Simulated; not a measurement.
# BN splits light in two

BN in the hexagonal space group P6₃mc, with a = 2.536 Å and c = 4.199 Å. The response was computed with PBE, for independent particles, on a mesh of 12 × 12 × 6 k-points.

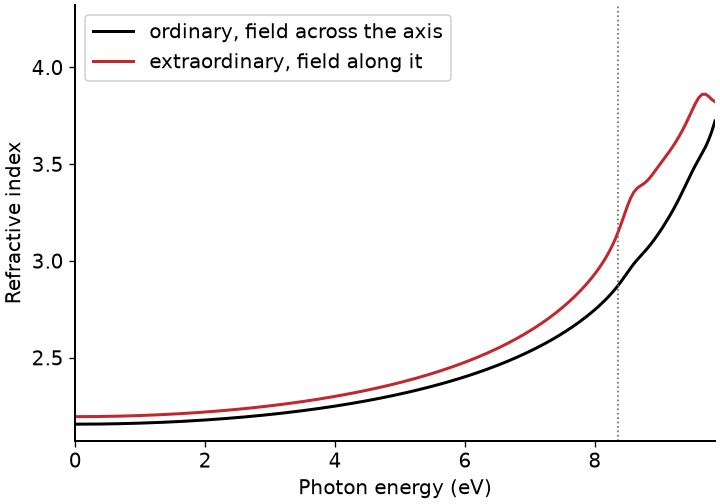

```
photon energy (eV)  ordinary  extraordinary  difference
                 0     2.157          2.195       0.038
                 1     2.162          2.201       0.039
                 2     2.178          2.219       0.041
                 3     2.207          2.251       0.044
                 4     2.250          2.300       0.050
```

In this calculation the crystal is optically positive below the gap: light polarised along the optic axis sees the higher index, and the difference far below the gap is 0.038. At 8.3 eV, just below the smallest vertical gap on the mesh of 8.36 eV, it is 0.253. The dotted line marks that gap. The run leaves out local fields, which act differently on the two directions, so the difference may come out otherwise with them.

Small bumps, above all near the onset, can be left over from the k-mesh. Excitons, which would raise the index near the gap, are left out. The smallest gap of all, 5.42 eV on the mesh, is indirect; the weak absorption that sets in there needs phonons and is missing here. Since PBE tends to underestimate gaps, a measured index is probably lower. BN forms this wurtzite structure only under pressure.

Measured cost: 14 s on 4 threads of Arm Neoverse V2, shared host (SCF and optical response, PBE, BN, 4 atoms, k-mesh 10×10×5, cutoff 420 eV, dense mesh 12×12×6).
